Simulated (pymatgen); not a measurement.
# TiH seen with X-rays and with neutrons

TiH, cubic, space group Fm3̄m (No. 225), with a = 4.179 Å (computed by DFT). The two patterns below are simulations from the same structure, for Cu Kα₁ radiation (1.5406 Å) and neutrons of 1.225 Å (without magnetic scattering). The axis Q = 4π sin θ/λ doesn’t depend on the wavelength, so lines of the same planes stand at the same place.

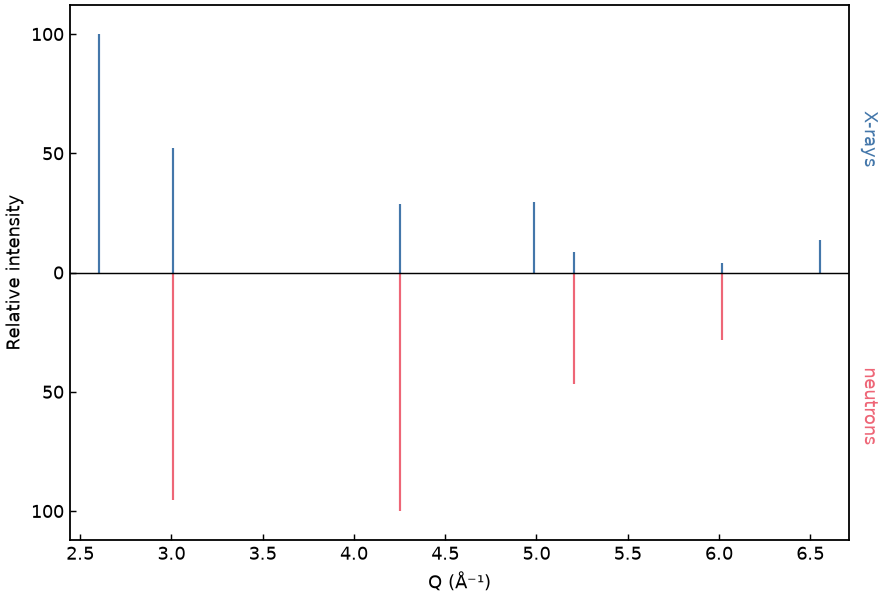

In the range that both cover, (111) (d = 2.413 Å) is the strongest line with X-rays and (220) (d = 1.478 Å) with neutrons. (220) goes from 29 % with X-rays to 100 % with neutrons. X-rays scatter from electrons, so Ti with 22 of them outweighs H with 1, and the atoms' scattering falls off towards high Q. Neutrons scatter from nuclei, without such a fall-off, and with scattering lengths that have nothing to do with the number of electrons: −3.4 fm for Ti and −3.7 fm for H. The X-ray pattern was computed with B factors of 0.3 to 0.4 Å², the neutron pattern with the atoms at rest. Both patterns are scaled to their strongest line in the range shown; lines under about 1 % are missing. The structure is taken as given: this run doesn't tell whether it is the form that the compound takes at room conditions.

Measured cost of the runs behind these results (pymatgen, TiH), all on 1 thread of Arm Neoverse V2, shared host:

| run | wall time |
| --- | --- |
| X-ray powder pattern | 1.6 s |
| neutron powder pattern | 1.6 s |
